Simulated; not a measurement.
# C, C2 sheet, C4 slab and more: relaxing cell and atoms, single point and relaxing the atoms

The task, for C, C2 sheet, C4 slab and more: 6 runs in a chain (relaxing cell and atoms, single point and relaxing the atoms).

Method: DFT PBE+D4, scalar-relativistic, plane waves, PAW.

**Experimental background.**

The room-temperature lattice constants, quoted from earlier experiment, are a = 2.462 Å and c = 6.707 Å [6]. X-ray diffraction on SP-1 graphite powder gives a layer spacing of 3.36 Å [8], within 0.01 Å of half that c. A static calculation should be compared with a shorter c: cooling to low temperature removes roughly 0.04 Å, and zero-point motion accounts for a further small expansion. The in-plane constant hardly changes on cooling.

The interlayer energy scatters widely, partly because its definition varies. Thermal desorption of polyaromatic hydrocarbons gives a binding energy of 52 ± 5 meV per carbon atom, which the source identifies with the interlayer cohesive energy; it derives a cleavage energy of 61 ± 5 meV/atom from this [7]. Earlier results quoted there are 43 ± 5 meV/atom from heats of wetting and 35 meV/atom from the radial deformation of multi-wall nanotubes [7]. All these routes are indirect.

Force microscopy at 22 °C in ambient air gives average cohesion energies of 0.328 ± 0.028 J/m² for normal separation and 0.361 ± 0.014 J/m² for shear; the source suggests that friction may slightly raise the shear value [4]. Earlier measurements on micrometre-sized square mesas, quoted there, gave 0.35 and 0.37 ± 0.01 J/m², while one on much smaller circular mesas was about a third lower [4]. Energies of 0.33 to 0.37 J/m² correspond to roughly 54 to 61 meV per surface atom. They belong beside a calculated cleavage energy, not the slightly smaller cost of removing one layer.

Inelastic x-ray scattering on a single crystallite of a natural flake, with a total resolution of 3 meV, places the E2g LO mode at 196.0 meV and the B2g out-of-plane optical mode at 107.6 meV, both near Γ [3]. The out-of-phase layer mode ZO′ lies at 13.6 and 23.3 meV at 0.16 and 0.4 of the way from Γ to M [3]. Extrapolation to Γ falls about 3 meV below the 15.7 meV quoted from neutron scattering, which the source regards as agreement [3]. The two finite-wavevector points make the more direct test of a calculated dispersion.

For the electronic structure, valence-band photoemission from HOPG shows features near 3.0 eV (2p-π), 6.0 eV (2p-σ+π), 8.0 eV (2p-σ) and 10.0 eV (2s-σ) [9]. These suit comparison with a cross-section-weighted density of states, not with band energies at a single k-point. The C 1s binding energy is 284.4 ± 0.05 eV [2]. Room-temperature absorption at the carbon K edge of HOPG has π* and σ* resonances around 285 and 292 eV [5]; the core hole pulls spectral weight to lower energy than in the ground-state density of empty states.

Ellipsometry on HOPG at 23 K and 543.5 nm gives n = 2.645 ± 0.030 and k = 0.964 ± 0.037 [1]. The source lists literature values from 2.15 to 2.73 for n and from 0.57 to 1.94 for k, so k in particular is poorly settled. These are effective isotropic constants, so neither should be equated with a calculated in-plane component.

Sources

[1] "Ellipsometry with polarisation analysis at cryogenic temperatures inside a vacuum chamber" (2013, arXiv:1307.5879)
[2] "Highly Boron-Doped Graphite and Diamond Synthesized From Adamantane and Ortho-Carborane under High Pressure" (2021, arXiv:2108.04709)
[3] "The phonon dispersion of graphite by inelastic x-ray scattering" (2007, arXiv:0705.2418)
[4] "Direct measurements of interfacial adhesion in 2D materials and van der Waals heterostructures in ambient air" (2020, doi:10.1038/s41467-020-19411-7)
[5] "Defect-induced magnetism in graphite through neutron irradiation" (2014, arXiv:1410.1308)
[6] "Defect topology and annihilation by cooperative cascading movement of atoms in highly neutron irradiated graphite" (2020, arXiv:2002.05975)
[7] "The interlayer cohesive energy of graphite from thermal desorption of polyaromatic hydrocarbons" (2003, arXiv:cond-mat/0308451)
[8] "Reversible Fluorination of Graphene: towards a Two-Dimensional Wide Bandgap Semiconductor" (2010, arXiv:1005.0113)
[9] "Chemical Modification of Graphene Oxide by Nitrogenation: An X-ray Absorption and Emission Spectroscopy Study" (2017, doi:10.1038/srep42235)

The values used for the comparison:

“The phonon dispersion of graphite by inelastic x-ray scattering”, 2007, arxiv:0705.2418 quotes, for a bulk crystal of C: lattice constant a 2.464 Å; lattice constant c 6.712 Å.

How close the calculation comes is told below.

### 1 The system as given

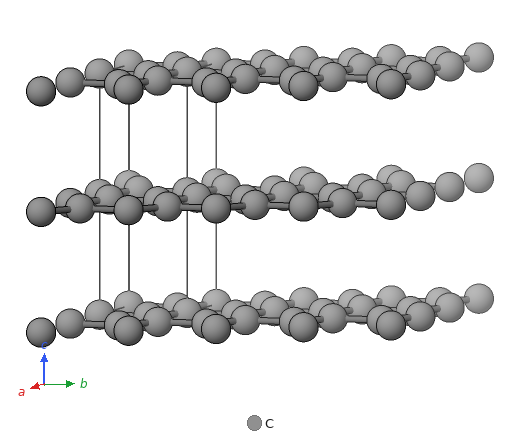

The starting structure, seen slightly off an axis (carbon grey). 3×4×1 cells are drawn. Atoms on the faces are drawn again on the opposite ones.

Structure file:

```cif
data_structure
_symmetry_space_group_name_H-M 'P6_3/mmc'
_symmetry_Int_Tables_number 194
_cell_length_a 2.4600
_cell_length_b 2.4600
_cell_length_c 6.7000
_cell_angle_alpha 90.000
_cell_angle_beta 90.000
_cell_angle_gamma 120.000
_cell_volume 35.11
loop_
_atom_site_label
_atom_site_type_symbol
_atom_site_symmetry_multiplicity
_atom_site_Wyckoff_symbol
_atom_site_fract_x
_atom_site_fract_y
_atom_site_fract_z
_atom_site_occupancy
C1 C 2 b 0.00000 0.00000 0.75000 1
C2 C 2 d 0.33333 0.66667 0.75000 1
```

### 2 Relaxing cell and atoms: C, no spin

Contents of input.yaml:

```yaml
crystal:
  lattice:
    - [2.46, 0.0, 0.0]
    - [-1.23, 2.1304224933, 0.0]
    - [0.0, 0.0, 6.7]
  atoms:
    - { symbol: C, position: [0.0, 0.0, 0.0] }
    - { symbol: C, position: [0.3333333333, 0.6666666667, 0.0] }
    - { symbol: C, position: [0.0, 0.0, -0.5] }
    - { symbol: C, position: [0.6666666667, 0.3333333333, -0.5] }
scf:
  occupations: { method: gaussian, width: 0.05 }
output:
  forces: true
  stress: true
  write_density: true
  write_potential: true
  elf: true
  volumetric_format: npy
hamiltonian:
  xc: pbe
  dispersion: d4
kpoints:
  mp_grid: { grid: [12, 12, 4] }
relax:
  f_tol: 0.003
  max_steps: 60
  cell: { stress_tol: 0.02 }
```

The run is started by

```console
dft run input.yaml --threads 8 --pin off --max-ram 14336MiB --backend cpu --events-out ev --progress --plain --runs-dir out
```

Log, cut to the lines that bear on the results:

```text
Warning: RAYON_NUM_THREADS=8 ignored (pool sized by the plan → 8); use --threads N
[...]
Pseudopotentials: kind: paw
Pseudopotential: C, paw, valence charge 4, recommended cutoff 420 eV (normal), C.paw
Functional definition: PBE
[...]
Crystal: 4 atoms, lattice volume = 35.114 Å³
Basis set: ecut = 420 eV, 665 PW (Γ), exchange–correlation on 36×36×90 points (8 copies of the dense FFT grid, shifted against one another)
Bands: 12, of which v1, the nominal top of the filled ones, is band 8 counted from 1 (7 counted from 0)
Symmetry: 24 space group operations
Space group: P63/mmc (ITA 194), of the structure as read, at distance tolerance 3.3e-5 Å
k-points: 57 of 576
[...]
SCF iter   1: F=—  HF=-1004.409809 eV  |F-HF|=—  |Δ(HF+E_count)|=         —  Δρ=2.55e-3  dr2=1.82e-3  ethr=1.77e-3  ⟨swp⟩=5.8  Hψ=3755  notcnv=0
[...]
relax step   1: F+E_penalty+E_count = -1004.41045524 eV  Δ(F+E_penalty+E_count) = +0.000e0 eV  max|allowed force component| = 3.978e-16 eV/Å  Δτ_max = 0.0000 Å  P = -0.079 GPa  Ω = 35.114 Å³  (6 SCF iters, dr2 threshold 1.00e-7 eV, accepted)
[...]
relax step   4: F+E_penalty+E_count = -1004.41087035 eV  Δ(F+E_penalty+E_count) = -2.074e-4 eV  max|allowed force component| = 9.344e-16 eV/Å  Δτ_max = 0.0000 Å  P = -0.013 GPa  Ω = 34.856 Å³  energy of the carried Pulay correction = +1.967e-4 eV  (6 SCF iters, accepted)
[...]
SCF converged after 8 iterations
Free energy (F): -1004.410711 eV
[...]
E sigma→0 (E₀):  -1004.410246 eV
Entropy (-TS):   -0.000930 eV (-0.233 meV/atom)
Fermi energy:    7.118685 eV
[...]
--- Forces (eV/Å), atoms counted from 1 ---
  atom   1  C      0.00000000     0.00000000     0.00000000
  atom   2  C      0.00000000    -0.00000000    -0.00000000
  atom   3  C      0.00000000    -0.00000000    -0.00000000
  atom   4  C      0.00000000     0.00000000     0.00000000
[...]
--- Stress (GPa, compression-positive) ---
       -0.018840       0.000000       0.000000
        0.000000      -0.018840       0.000000
        0.000000       0.000000      -0.012153
  P = ⅓ Tr σ = -0.0166 GPa (-0.166 kbar)
--- Band table (eV; the first three rows and the last of 57) ---
  k-point 0: bands = ["-12.5848", "-12.2643", "-1.4689", "0.5831", "4.1092", "4.1092", "4.1287", "4.1287", "11.4656", "15.5072", "15.5072", "15.5628"]
[...]
--- Relaxed structure (3 steps of the walk, 3 accepted, 2 SCFs on fresh bases) ---
  F+E_penalty+E_count = -1004.41071065 eV   max|allowed force component| = 8.882e-16 eV/Å   (the final SCF, on the basis selected at the relaxed cell)
  cell:  # Å, volume = 34.8556 Å³
    - [2.459983234334547, -3.134794998046812e-33, -2.411380767728317e-35]
    - [-1.2299916171672736, 2.1304079738175257, -1.3453491481438225e-33]
    - [0.0, -4.2689281477564115e-33, 6.650863191681624]
  atoms:
    - { symbol: C, position: [3.0473719474179882e-33, -1.0607087601243186e-32, 1.944419710255692e-35] }
    - { symbol: C, position: [0.3333333333333332, 0.6666666666666665, 9.301025947998828e-36] }
    - { symbol: C, position: [-7.35201893765593e-33, 8.678526219198964e-33, -0.5] }
    - { symbol: C, position: [0.6666666666666666, 0.3333333333333332, -0.5] }
```

Wall time 12 s (8 threads of Intel Xeon at 2.50GHz (Skylake/Cascade Lake), shared host); peak memory 0.37 GiB.

Relaxation path:

```csv
step,E - E(step 1) (eV/cell),largest force component (eV/Å),pressure (GPa),volume (Å³)
1,0.0000,0.0000,-0.08,35.11
2,-0.0010,0.0000,-0.01,34.91
3,-0.0002,0.0000,-0.05,34.91
4,-0.0004,0.0000,-0.01,34.86
5,-0.0003,0.0000,-0.02,34.86
```

Step 1 is the start. Steps 3, 5 each repeat the geometry before them on a plane-wave basis chosen anew, so the energy can jump there without any move.

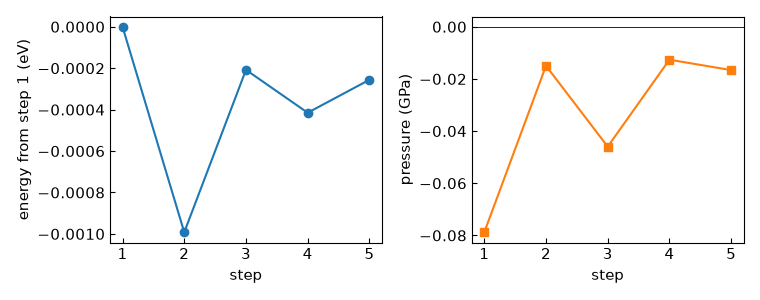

Energy and pressure along the relaxation.

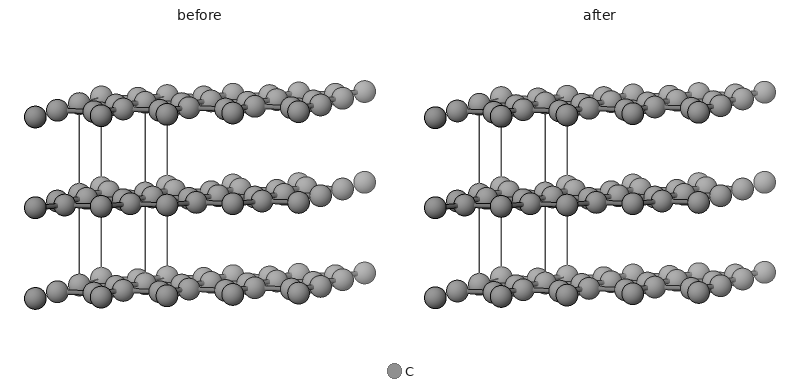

Before and after, at one scale. The change is too small to see at this scale.

|  | before | after | change |
| --- | --- | --- | --- |
| a (Å) | 2.460 | 2.460 | 0.0 % |
| b (Å) | 2.460 | 2.460 | 0.0 % |
| c (Å) | 6.700 | 6.651 | -0.7 % |
| volume (Å³/atom) | 8.78 | 8.71 | -0.7 % |
| shortest distance (Å) | 1.420 | 1.420 | 0.0 % |
| space group (0.01 Å) | P6_3/mmc | P6_3/mmc | same |

Forces and stress were held to the start's 24 operations: a distortion of lower symmetry was not tested.

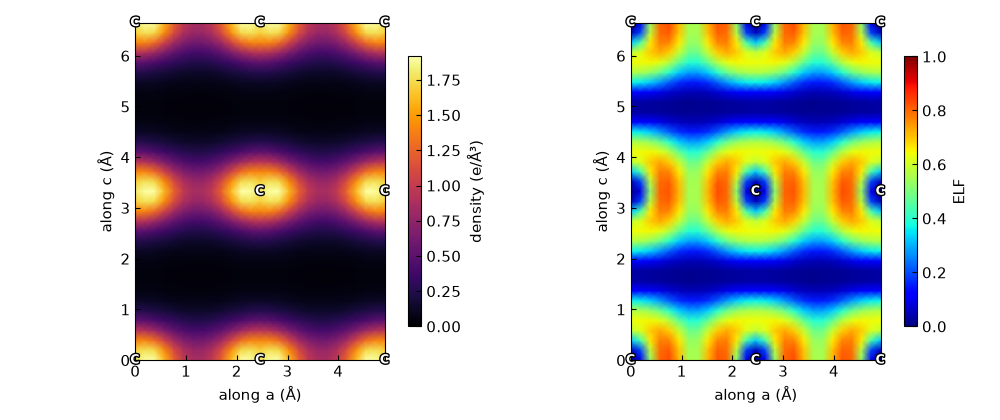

Density (left) and ELF (right) in a lattice plane of the grid's cell (edges 2.46 and 6.65 Å, at 0.000 of the third edge), which holds C. Only atoms in the plane are labelled. Both are smooth fields of the valence electrons: close to the nuclei they are not physical.

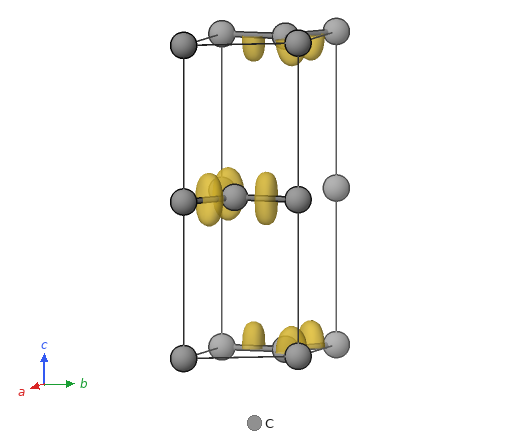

Surface of ELF = 0.85, drawn in one cell.

Maxima of ELF outside the ion cores: 0.94 on the C–C line, 0.7 Å from C.

### 3 Single point: C2 sheet

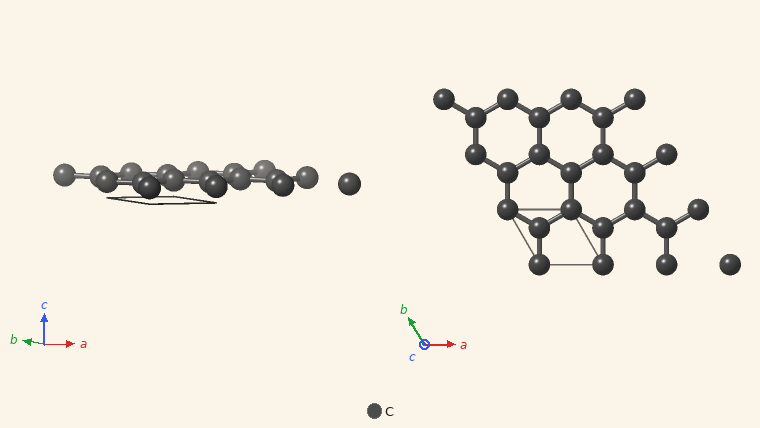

The structure of this step (carbon dark grey).

Contents of input.yaml:

```yaml
crystal:
  lattice:
    - [2.46, 0.0, 0.0]
    - [-1.23, 2.1304224933, 0.0]
    - [0.0, 0.0, 18.0]
  atoms:
    - { symbol: C, position: [0.0, 0.0, 0.5] }
    - { symbol: C, position: [0.3333333333, 0.6666666667, 0.5] }
scf:
  occupations: { method: gaussian, width: 0.05 }
output:
  forces: true
hamiltonian:
  xc: pbe
  dispersion: d4
kpoints:
  mp_grid: { grid: [12, 12, 1] }
```

The run is started by

```console
dft run input.yaml --threads 8 --pin off --max-ram 14336MiB --backend cpu --events-out ev --progress --plain --runs-dir out
```

Log, cut to the lines that bear on the results:

```text
[...]
SCF converged after 6 iterations
Free energy (F): -502.093524 eV
[...]
E sigma→0 (E₀):  -502.093132 eV
Entropy (-TS):   -0.000784 eV (-0.392 meV/atom)
Fermi energy:    -2.119364 eV
[...]
--- Forces (eV/Å), atoms counted from 1 ---
  atom   1  C     -0.00000000    -0.00000000    -0.00000000
  atom   2  C     -0.00000000     0.00000000     0.00000000
[...]
```

It took 3.1 s on 8 threads of Intel Xeon at 2.50GHz (Skylake/Cascade Lake), shared host; peak memory 0.34 GiB.

### 4 Relaxing the atoms: C4 slab

Contents of input.yaml:

```yaml
crystal:
  lattice:
    - [2.46, 0.0, 0.0]
    - [-1.23, 2.1304224933, 0.0]
    - [0.0, 0.0, 21.35]
  atoms:
    - { symbol: C, position: [0.0, 0.0, 0.5784543326] }
    - { symbol: C, position: [0.3333333333, 0.6666666667, 0.5784543326] }
    - { symbol: C, position: [0.0, 0.0, 0.4215456674] }
    - { symbol: C, position: [0.6666666667, 0.3333333333, 0.4215456674] }
scf:
  occupations: { method: gaussian, width: 0.05 }
output:
  forces: true
hamiltonian:
  xc: pbe
  dispersion: d4
kpoints:
  mp_grid: { grid: [12, 12, 1] }
relax:
  f_tol: 0.003
  max_steps: 40
```

The run is started by

```console
dft run input.yaml --threads 8 --pin off --max-ram 14336MiB --backend cpu --events-out ev --progress --plain --runs-dir out
```

Log, cut to the lines that bear on the results:

```text
Warning: RAYON_NUM_THREADS=8 ignored (pool sized by the plan → 8); use --threads N
[...]
[... 3 set-up lines as earlier in the session ...]
[...]
Crystal: 4 atoms, lattice volume = 111.892 Å³
Basis set: ecut = 420 eV, 2117 PW (Γ), exchange–correlation on 36×36×288 points (8 copies of the dense FFT grid, shifted against one another)
Bands: 12, of which v1, the nominal top of the filled ones, is band 8 counted from 1 (7 counted from 0)
Symmetry: 12 space group operations
Space group: P-3m1 (ITA 164), of the structure as read, at distance tolerance 4.8e-5 Å
k-points: 19 of 144
[...]
SCF iter   1: F=—  HF=-1004.297960 eV  |F-HF|=—  |Δ(HF+E_count)|=         —  Δρ=1.86e-3  dr2=5.34e-3  ethr=1.77e-3  ⟨swp⟩=6.5  Hψ=1582  notcnv=0
[...]
SCF converged after 5 iterations
Free energy (F): -1004.298580 eV
[...]
E sigma→0 (E₀):  -1004.298188 eV
Entropy (-TS):   -0.000784 eV (-0.196 meV/atom)
Fermi energy:    -0.710412 eV
[...]
--- Forces (eV/Å), atoms counted from 1 ---
  atom   1  C      0.00000000    -0.00000000    -0.00075405
  atom   2  C      0.00000000     0.00000000     0.00096027
  atom   3  C      0.00000000     0.00000000     0.00075405
  atom   4  C      0.00000000    -0.00000000    -0.00096027
[...]
--- Relaxed structure (4 steps of the walk, 3 accepted, 0 SCFs on fresh bases) ---
  F+E_penalty+E_count = -1004.29857963 eV   max|allowed force component| = 9.603e-4 eV/Å
  atoms:
    - { symbol: C, position: [-4.0907205689156577e-19, -1.043381841457515e-33, 0.577817510580759] }
    - { symbol: C, position: [0.3333333333333333, 0.6666666666666667, 0.5778543187744751] }
    - { symbol: C, position: [4.090720568915658e-19, 1.0509152843561253e-33, 0.42218248941924097] }
    - { symbol: C, position: [0.6666666666666667, 0.3333333333333333, 0.4221456812255248] }
```

It took 10 s on 8 threads of Intel Xeon at 2.50GHz (Skylake/Cascade Lake), shared host; peak memory 0.42 GiB.

The steps of the relaxation:

| step | energy from step 1 (eV/cell) | largest force component (eV/Å) |
| --- | --- | --- |
| 1 | 0.0000 | 0.0177 |
| 2 | 0.0007 | 0.0144 |
| 3 | -0.0001 | 0.0035 |
| 4 | -0.0001 | 0.0010 |

Step 1 is the start. Step 2 was tried and not accepted.

### 5 Relaxing the atoms

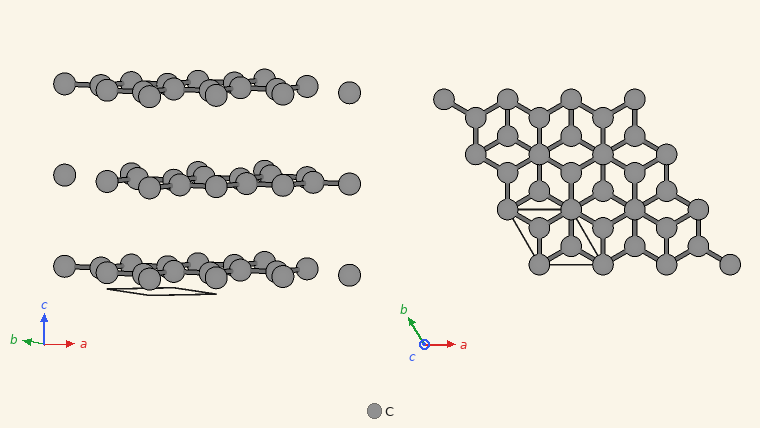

The structure of this step (carbon grey).

Contents of input.yaml:

```yaml
crystal:
  lattice:
    - [2.46, 0.0, 0.0]
    - [-1.23, 2.1304224933, 0.0]
    - [0.0, 0.0, 24.7]
  atoms:
    - { symbol: C, position: [0.0, 0.0, 0.6356275304] }
    - { symbol: C, position: [0.3333333333, 0.6666666667, 0.6356275304] }
    - { symbol: C, position: [0.0, 0.0, 0.5] }
    - { symbol: C, position: [0.6666666667, 0.3333333333, 0.5] }
    - { symbol: C, position: [0.0, 0.0, 0.3643724696] }
    - { symbol: C, position: [0.3333333333, 0.6666666667, 0.3643724696] }
scf:
  occupations: { method: gaussian, width: 0.05 }
output:
  forces: true
hamiltonian:
  xc: pbe
  dispersion: d4
kpoints:
  mp_grid: { grid: [12, 12, 1] }
relax:
  f_tol: 0.003
  max_steps: 40
```

The run is started by

```console
dft run input.yaml --threads 8 --pin off --max-ram 14336MiB --backend cpu --events-out ev --progress --plain --runs-dir out
```

Log, cut to the lines that bear on the results:

```text
Warning: RAYON_NUM_THREADS=8 ignored (pool sized by the plan → 8); use --threads N
[...]
[... 3 set-up lines as earlier in the session ...]
[...]
Crystal: 6 atoms, lattice volume = 129.449 Å³
Basis set: ecut = 420 eV, 2453 PW (Γ), exchange–correlation on 36×36×360 points (8 copies of the dense FFT grid, shifted against one another)
Bands: 18, of which v1, the nominal top of the filled ones, is band 12 counted from 1 (11 counted from 0)
[... 1 set-up line as earlier in the session ...]
Space group: P-6m2 (ITA 187), of the structure as read, at distance tolerance 5.1e-5 Å
k-points: 19 of 144 (time reversal used)
[...]
SCF iter   1: F=—  HF=-1506.500402 eV  |F-HF|=—  |Δ(HF+E_count)|=         —  Δρ=2.13e-3  dr2=8.69e-3  ethr=1.77e-3  ⟨swp⟩=7.5  Hψ=2107  notcnv=0
[...]
  atom   1  C      0.00000000     0.00000000     0.00080903
  atom   2  C      0.00000000    -0.00000000    -0.00116893
  atom   3  C      0.00000000    -0.00000000     0.00000000
  atom   4  C      0.00000000     0.00000000     0.00000000
  atom   5  C      0.00000000     0.00000000    -0.00080903
  atom   6  C      0.00000000    -0.00000000     0.00116893
[...]
--- Relaxed structure (3 steps of the walk, 3 accepted, 0 SCFs on fresh bases) ---
  F+E_penalty+E_count = -1506.50184057 eV   max|allowed force component| = 1.169e-3 eV/Å
  atoms:
    - { symbol: C, position: [-1.2335811384544469e-17, -1.8503717079240052e-17, 0.634784818897114] }
    - { symbol: C, position: [0.33333333333333326, 0.6666666666666665, 0.6348130636050043] }
    - { symbol: C, position: [-1.2335811384544435e-17, -1.8503717079240086e-17, 0.4999999999999999] }
    - { symbol: C, position: [0.6666666666666667, 0.33333333333333326, 0.4999999999999999] }
    - { symbol: C, position: [-1.2335811384544443e-17, -1.850371707924004e-17, 0.36521518110288576] }
    - { symbol: C, position: [0.33333333333333326, 0.6666666666666665, 0.3651869363949955] }
```

Run time: 9.8 s. Hardware: 8 threads of Intel Xeon at 2.50GHz (Skylake/Cascade Lake), shared host; peak memory 0.44 GiB.

Step by step:

```csv
step,E - E(step 1) (eV/cell),largest force component (eV/Å)
1,0.0000,0.0140
2,-0.0001,0.0048
3,-0.0002,0.0012
```

Step 1 is the start.

(Part 1 of 2 ends here.)
